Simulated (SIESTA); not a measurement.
System: TaN, space group Fm-3m (No. 225).

Input of the run:
```
from ase import Atoms
from ase.calculators.siesta import Siesta
from ase.units import Ry, GPa
from ase.calculators.mixing import SumCalculator
from dftd3.ase import DFTD3
from ase.eos import EquationOfState

atoms = Atoms(
    ['Ta', 'N'],
    cell=[
        [0.0, 2.211323, 2.211323],
        [2.211323, 0.0, 2.211323],
        [2.211323, 2.211323, 0.0],
    ],
    scaled_positions=[
        [0.5, 0.5, 0.5],
        [0.0, 0.0, 0.0],
    ],
    pbc=True,
)

fdf = {
    'SCFMustConverge': False,
    'OccupationFunction': 'FD',
    'ElectronicTemperature': '0.05 eV',
    'MaxSCFIterations': '120',
    'SCF.Mixer.Method': 'Pulay',
    'SCF.Mixer.Weight': '0.25',
    'SCF.Mixer.History': '8',
    'SCF.DM.Tolerance': '5.0e-05',
    'SCF.H.Tolerance': '1.0e-03 eV',
    'WriteForces': 'true',
    'Charge.Mulliken': 'end',
}
calc = Siesta(
    label="TaN",
    command="siesta < PREFIX.fdf > PREFIX.out",
    pseudo_path="pseudos",
    pseudo_qualifier="",
    xc=('GGA', 'BLYP'),
    basis_set="DZP",
    mesh_cutoff=800 * Ry,
    energy_shift=0.002 * Ry,
    kpts=[10, 10, 10],
    spin="non-polarized",
    fdf_arguments=fdf,
)
disp = DFTD3(method="BLYP", damping="d3bj")
atoms.calc = SumCalculator([calc, disp])

cell0 = atoms.cell.copy()
volumes, energies = [], []
for x in [0.94, 0.96, 0.98, 1.0, 1.02, 1.04, 1.06]:
    atoms.set_cell(cell0 * x ** (1 / 3), scale_atoms=True)
    volumes.append(atoms.get_volume() / len(atoms))
    energies.append((calc.get_potential_energy(atoms, force_consistent=True) + disp.get_potential_energy(atoms)) / len(atoms))
    print(f"V = {volumes[-1]:.5f} A^3/atom   F = {energies[-1]:.6f} eV/atom", flush=True)
v0, e0, b0 = EquationOfState(volumes, energies, eos="birchmurnaghan").fit()
print(f"v0 = {v0:.4f} A^3/atom, e0 = {e0:.5f} eV/atom, B0 = {b0 / GPa:.1f} GPa")
```

Launched with:
```bash
python run.py
```

Computed with SIESTA 5.4.2: DFT in numerical atomic orbitals with pseudopotentials, no spin polarisation; energies at scaled volumes of the given cell, shape and fractions fixed, counted from the fit's minimum, third-order Birch-Murnaghan fit. Level: BLYP with D3(BJ).

k mesh 10×10×10; occupations Fermi–Dirac; smearing width 0.05 eV; potentials PseudoDojo 0.4 standard, converted to PSML; program settings basis DZP, mesh cutoff 800 Ry.

Describe the result: the energy against volume. The volume takes the values 10.16, 10.38, 10.60, 10.81, 11.03, 11.25, 11.46 Å³/atom.

A third-order Birch–Murnaghan fit gives V0 = 10.84 Å³/atom, B0 = 350 GPa and B′ = 4.4. The energy is 51.18 meV/atom at volume 10.16 Å³/atom and 35.47 meV/atom at 11.46 Å³/atom; the lowest computed point is at volume 10.81 Å³/atom (0.08 meV/atom), in a single well.

```csv
volume (Å³/atom),energy (meV/atom)
10.16,51.18
10.38,22.72
10.60,6.06
10.81,0.08
11.03,3.56
11.25,15.71
11.46,35.47
```

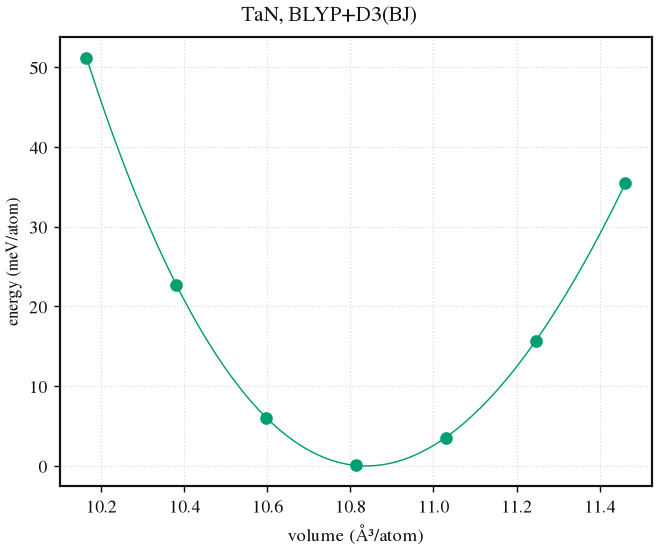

Caveats: short basis over semicore shells.

Time and hardware: the BLYP+D3(BJ) equation of state behind this (2 atoms in its input) took 8 min of wall time on one thread of Arm Neoverse V1. The host was shared, so the time is rough.
